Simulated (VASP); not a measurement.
# Infrared lines of ZrSe₂

ZrSe₂ (space group P3̄m1, No. 164), with a = 3.800 Å and c = 6.869 Å. The modes were computed with PBE in VASP, at the computed lattice constants. Each line is drawn with a width of 6 cm⁻¹, chosen for the plot; the lines are those of transverse modes, and the longitudinal ones of polar modes lie higher.

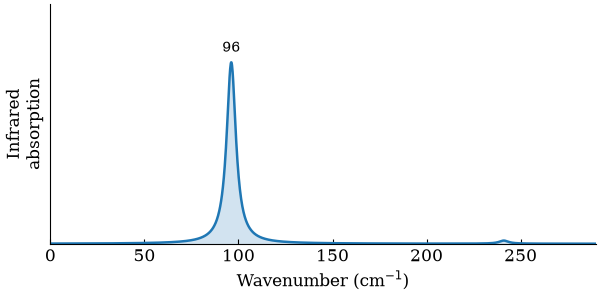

Of the 9 modes at the zone centre three are acoustic. The other 6 lie at four frequencies. In the infrared spectrum the mode at 96.2 cm⁻¹ stands out.

```
frequency (cm⁻¹)  modes  infrared (strongest = 100)
            96.2      2                         100
           139.4      2                           0
           183.2      1                           0
           241.0      1                         1.7
```

Its layers are held together partly by dispersion forces, which PBE leaves out, so spacings and soft modes between them are uncertain.

Measured cost: 19 min on 4 MPI ranks of AMD EPYC 7R43 (Zen 3), shared host (VASP, DFPT phonons and dielectric response, PBE, ZrSe2, 3 atoms, k-mesh 10×10×6, cutoff 450 eV).
